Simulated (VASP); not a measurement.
# Bands of HgTe along high-symmetry lines, by element

Coloradoite (HgTe) (space group F4̄3m, No. 216), with a = 6.517 Å. Computed with PBEsol in VASP (6 × 6 × 6 k-points). The size of the dots shows how much of each state lies on each element, as shares of the weight projected on atoms.

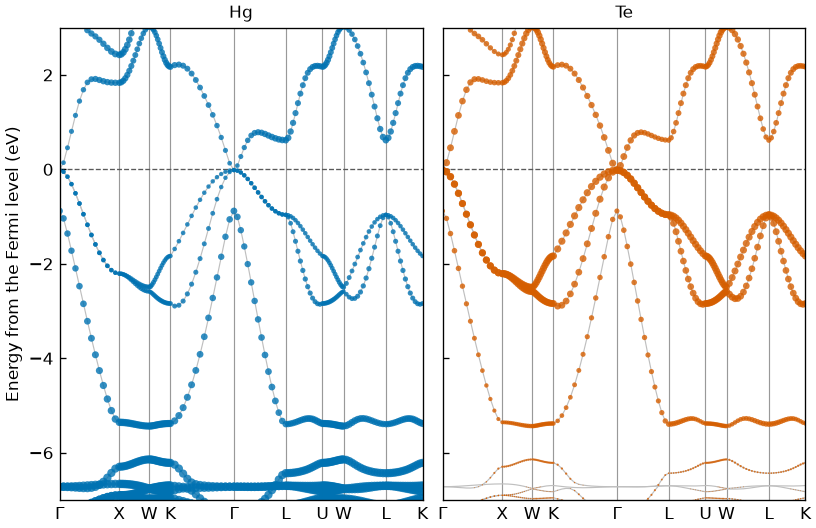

Within 0.3 eV of the Fermi level the states on these lines have 73 % of their weight on Te and 27 % on Hg. Spin–orbit coupling is left out; with Hg and Te in the crystal it would split and shift some of these bands, gaps included.

Measured cost: 31 s on 2 MPI ranks of Intel Xeon Platinum 8488C (Sapphire Rapids), shared host (VASP, SCF and bands, PBEsol, HgTe, 2 atoms, k-mesh 6×6×6, cutoff 400 eV).
